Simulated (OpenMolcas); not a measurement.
**Multiconfigurational calculation for Co⁴⁺**

- system: Co⁴⁺, among 4 point charges of −1.5 e at 1.82 Å, square (D4h), whose field is part of the energies.
- method: state-averaged SS-CASPT2, IPEA shift 0.25, imaginary shift 0.1 hartree, closed shells 3s 3p correlated, active space 5 electrons in the shell 3d, basis ANO-RCC-VDZP, DKH2 scalar Hamiltonian, spin-orbit coupling by RASSI with atomic mean-field integrals (OpenMolcas)

### The input
```
&GATEWAY
Coord
1

Co 0.0 0.0 0.0
Basis=ANO-RCC-VDZP
Group=XYZ
NoMove
AngMom=0.0 0.0 0.0
AMFI
XField
2 Angstrom 0
1.820000 0.000000 0.000000 -1.500000
0.000000 1.820000 0.000000 -1.500000
&SEWARD
&RASSCF
FileOrb=start.orb
Symmetry=1
Spin=6
nActEl=5 0 0
Inactive=3 6
Ras2=5 0
CIRoot=1 1 1
SDav=1
CIMx=300
Iter=120 100
PrWF=0.3
OrbListing=Nothing
MaxOrb=0
>>> COPY $Project.JobIph JOB001
&RASSCF
FileOrb=start.orb
Symmetry=1
Spin=4
nActEl=5 0 0
Inactive=3 6
Ras2=5 0
CIRoot=24 24 1
SDav=24
CIMx=300
Iter=120 100
PrWF=0.3
OrbListing=Nothing
MaxOrb=0
>>> COPY $Project.JobIph JOB002
&RASSCF
FileOrb=start.orb
Symmetry=1
Spin=2
nActEl=5 0 0
Inactive=3 6
Ras2=5 0
CIRoot=75 75 1
SDav=75
CIMx=300
Iter=120 100
PrWF=0.3
OrbListing=Nothing
MaxOrb=0
>>> COPY $Project.JobIph JOB003
&RASSI
NrOfJobIphs=3 1 24 75
1
1 2 3 4 5 6 7 8 9 10 11 12 13 14 15 16 17 18 19 20 21 22 23 24
1 2 3 4 5 6 7 8 9 10 11 12 13 14 15 16 17 18 19 20 21 22 23 24 25 26 27
28 29 30 31 32 33 34 35 36 37 38 39 40 41 42 43 44 45 46 47 48 49 50 51
52 53 54 55 56 57 58 59 60 61 62 63 64 65 66 67 68 69 70 71 72 73 74 75
IphNames
JOB001
JOB002
JOB003
EJob
SpinOrbit
DIPRint=1.0
SOCoupling=1000.0
Subsets=2
Property=9
'ANGMOM' 1 'ANGMOM' 2 'ANGMOM' 3 'MLTPL  1' 1 'MLTPL  1' 2 'MLTPL  1' 3
'AMFI' 1 'AMFI' 2 'AMFI' 3
SOProperty=3
'ANGMOM' 1 'ANGMOM' 2 'ANGMOM' 3
>>> COPY JOB001 $Project.JobIph
&CASPT2
Multistate=1 1
Frozen=2 3
IPEA=0.25
Imaginary=0.1
MaxIter=60
WThr=0.0 0.3 0.05
PrWF=0.5
NoMix
>>> COPY JOB002 $Project.JobIph
&CASPT2
Multistate=24 1 2 3 4 5 6 7 8 9 10 11 12 13 14 15 16 17 18 19 20 21 22
23 24
NoMult
Frozen=2 3
IPEA=0.25
Imaginary=0.1
MaxIter=60
WThr=0.0 0.3 0.05
PrWF=0.5
NoMix
>>> COPY JOB003 $Project.JobIph
&CASPT2
Multistate=75 1 2 3 4 5 6 7 8 9 10 11 12 13 14 15 16 17 18 19 20 21 22
23 24 25 26 27 28 29 30 31 32 33 34 35 36 37 38 39 40 41 42 43 44 45 46
47 48 49 50 51 52 53 54 55 56 57 58 59 60 61 62 63 64 65 66 67 68 69 70
71 72 73 74 75
NoMult
Frozen=2 3
IPEA=0.25
Imaginary=0.1
MaxIter=60
WThr=0.0 0.3 0.05
PrWF=0.5
NoMix
```

The file start.orb holds starting orbitals from an earlier step. A driver script formed the levels outside the program, from RASSI's spin-orbit matrix and the CASPT2 energies (for multi-state variants, the effective Hamiltonian), averaged over the components of each term or state. The log and the time are those of the CASPT2 step.

Hardware: 1 thread of Arm Neoverse V1, 24 GiB of memory available, shared host.

Run as:
```bash
OMP_NUM_THREADS=1 MOLCAS_MEM=1689 MOLCAS_PROJECT=a pymolcas a.inp > a.log  # once for each step of the input, in one work folder
```

### The program's output (extracts)
```
--- CASPT2 ---
Orbital specifications:
      -----------------------

      Symmetry species                           1   2
                                                ag  au
      Frozen orbitals                            2   3
      Inactive orbitals                          1   3
      Active orbitals                            5   0
      Secondary orbitals                         7  13
      Deleted orbitals                           0   0
      Number of basis functions                 15  19
Type of calculation                        SS-CASPT2
      Fock operator                              state-specific
      IPEA shift                                 0.25
      Real shift                                 0.00
      Imaginary shift                            0.10
      The input orbitals will be transformed to quasi-canonical
Reference energy:       -1395.0163885577
      E2 (Non-variational):      -0.2485547985
      Shift correction:          -0.0000462600
      E2 (Variational):          -0.2486010585
      Total energy:           -1395.2649896162
      Residual norm:              0.0000002229
      Reference weight:           0.96888
      Contributions to the CASPT2 correlation energy
      Active & Virtual Only:         -0.0453133445
      One Inactive Excited:          -0.1312189857
      Two Inactive Excited:          -0.0720224684
::    CASPT2 Root  1     Total energy:  -1395.26498962
--- CASPT2 ---
Orbital specifications:
      -----------------------

      Symmetry species                           1   2
                                                ag  au
      Frozen orbitals                            2   3
      Inactive orbitals                          1   3
      Active orbitals                            5   0
      Secondary orbitals                         7  13
      Deleted orbitals                           0   0
      Number of basis functions                 15  19
Type of calculation                        SS-CASPT2
      Fock operator                              state-specific
      IPEA shift                                 0.25
      Real shift                                 0.00
      Imaginary shift                            0.10
      The input orbitals will be transformed to quasi-canonical
Reference energy:       -1394.8322769065
      E2 (Non-variational):      -0.2592425962
      Shift correction:          -0.0000527890
      E2 (Variational):          -0.2592953852
      Total energy:           -1395.0915722917
      Residual norm:              0.0000004350
      Reference weight:           0.96682
      Contributions to the CASPT2 correlation energy
      Active & Virtual Only:         -0.0487197288
      One Inactive Excited:          -0.1386107663
      Two Inactive Excited:          -0.0719121011
Reference energy:       -1394.8322769065
      E2 (Non-variational):      -0.2592425987
      Shift correction:          -0.0000527890
      E2 (Variational):          -0.2592953876
      Total energy:           -1395.0915722942
      Residual norm:              0.0000004350
      Reference weight:           0.96682
      Contributions to the CASPT2 correlation energy
      Active & Virtual Only:         -0.0487197336
      One Inactive Excited:          -0.1386107658
      Two Inactive Excited:          -0.0719120992
::    CASPT2 Root  1     Total energy:  -1395.09157229
::    CASPT2 Root  2     Total energy:  -1395.09157229
::    CASPT2 Root  3     Total energy:  -1395.09148894
::    CASPT2 Root  4     Total energy:  -1395.08810969
::    CASPT2 Root  5     Total energy:  -1395.08626630
::    CASPT2 Root  6     Total energy:  -1395.08626630
::    CASPT2 Root  7     Total energy:  -1395.08417219
::    CASPT2 Root  8     Total energy:  -1395.08350386
::    CASPT2 Root  9     Total energy:  -1395.08057118
::    CASPT2 Root 10     Total energy:  -1395.07766446
::    CASPT2 Root 11     Total energy:  -1395.07766447
::    CASPT2 Root 12     Total energy:  -1395.05726054
::    CASPT2 Root 13     Total energy:  -1395.05838382
::    CASPT2 Root 14     Total energy:  -1395.05546949
::    CASPT2 Root 15     Total energy:  -1395.04365119
::    CASPT2 Root 16     Total energy:  -1395.03638507
::    CASPT2 Root 17     Total energy:  -1395.03638507
::    CASPT2 Root 18     Total energy:  -1394.96856015
::    CASPT2 Root 19     Total energy:  -1394.96154458
::    CASPT2 Root 20     Total energy:  -1394.96154458
::    CASPT2 Root 21     Total energy:  -1394.95479324
::    CASPT2 Root 22     Total energy:  -1394.95265577
::    CASPT2 Root 23     Total energy:  -1394.95265577
::    CASPT2 Root 24     Total energy:  -1394.94384489
--- CASPT2 ---
Orbital specifications:
      -----------------------

      Symmetry species                           1   2
                                                ag  au
      Frozen orbitals                            2   3
      Inactive orbitals                          1   3
      Active orbitals                            5   0
      Secondary orbitals                         7  13
      Deleted orbitals                           0   0
      Number of basis functions                 15  19
Type of calculation                        SS-CASPT2
      Fock operator                              state-specific
      IPEA shift                                 0.25
      Real shift                                 0.00
      Imaginary shift                            0.10
      The input orbitals will be transformed to quasi-canonical
Reference energy:       -1394.7491239633
      E2 (Non-variational):      -0.2569047682
      Shift correction:          -0.0000510095
      E2 (Variational):          -0.2569557778
      Total energy:           -1395.0060797411
      Residual norm:              0.0000002417
      Reference weight:           0.96743
      Contributions to the CASPT2 correlation energy
      Active & Virtual Only:         -0.0457042585
      One Inactive Excited:          -0.1469752561
      Two Inactive Excited:          -0.0642252537
Reference energy:       -1394.7486061011
      E2 (Non-variational):      -0.2573443490
      Shift correction:          -0.0000513136
      E2 (Variational):          -0.2573956627
      Total energy:           -1395.0060017638
      Residual norm:              0.0000002454
      Reference weight:           0.96730
      Contributions to the CASPT2 correlation energy
      Active & Virtual Only:         -0.0457645101
      One Inactive Excited:          -0.1473493871
      Two Inactive Excited:          -0.0642304518
::    CASPT2 Root  1     Total energy:  -1395.00607974
::    CASPT2 Root  2     Total energy:  -1395.00600176
::    CASPT2 Root  3     Total energy:  -1395.00600176
::    CASPT2 Root  4     Total energy:  -1395.00496485
::    CASPT2 Root  5     Total energy:  -1395.00397040
::    CASPT2 Root  6     Total energy:  -1395.00352679
::    CASPT2 Root  7     Total energy:  -1395.00352679
::    CASPT2 Root  8     Total energy:  -1395.00310262
::    CASPT2 Root  9     Total energy:  -1395.00190644
::    CASPT2 Root 10     Total energy:  -1395.00076826
::    CASPT2 Root 11     Total energy:  -1395.00076826
::    CASPT2 Root 12     Total energy:  -1395.00084778
::    CASPT2 Root 13     Total energy:  -1395.00074106
::    CASPT2 Root 14     Total energy:  -1394.99522569
::    CASPT2 Root 15     Total energy:  -1394.99103816
::    CASPT2 Root 16     Total energy:  -1394.99103817
::    CASPT2 Root 17     Total energy:  -1394.98701266
::    CASPT2 Root 18     Total energy:  -1394.98796463
::    CASPT2 Root 19     Total energy:  -1394.98070214
::    CASPT2 Root 20     Total energy:  -1394.98222207
::    CASPT2 Root 21     Total energy:  -1394.98222207
::    CASPT2 Root 22     Total energy:  -1394.97703557
::    CASPT2 Root 23     Total energy:  -1394.97703556
::    CASPT2 Root 24     Total energy:  -1394.96908190
::    CASPT2 Root 25     Total energy:  -1394.96669688
::    CASPT2 Root 26     Total energy:  -1394.96654889
::    CASPT2 Root 27     Total energy:  -1394.97027400
::    CASPT2 Root 28     Total energy:  -1394.96740771
::    CASPT2 Root 29     Total energy:  -1394.96740771
::    CASPT2 Root 30     Total energy:  -1394.96363190
```

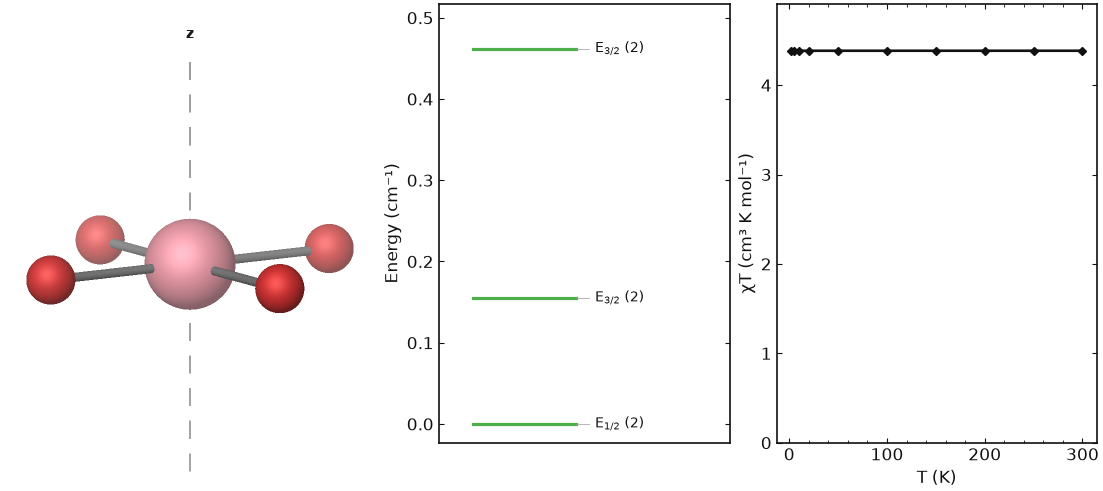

**Figure 1.** Co⁴⁺ (3d⁵) among 4 point charges of −1.5 e at 1.82 Å, arranged as: square (D4h), with its levels and susceptibility. Labels give the representation in O, Td, D4 or D3 as the site allows (double group for half-integer spin) where it could be assigned and, in brackets, the degeneracy; spin-free states, where drawn, share the zero of the spin-orbit levels. Powder susceptibility by Van Vleck's formula. The ground level is E₁/₂, a Kramers doublet, 100 % from states of spin multiplicity 6. Its principal g values are 2.00, 6.01 and 6.01, easy-plane. The next level lies at 0.16 cm⁻¹ (E₃/₂). χT is 4.38 cm³ K mol⁻¹ at 2 K and 4.38 at 300 K, an effective moment of 5.92 μB.

### Summary

```
                                 quantity                value
                                  outcome            converged
      energy of the lowest spin-free term  −1395.26499 hartree
    energy of the lowest spin-orbit level  −1395.26524 hartree
                CASPT2 correlation energy      −0.2486 hartree
largest spread among components of a term             0.0 cm⁻¹
                  lowest reference weight                0.960
                                wall time                6.5 s
```

### Remarks

To bear in mind: point charges lack covalency, field too small at true ligand charges; small active space favours high spin, ground spin may be wrong.
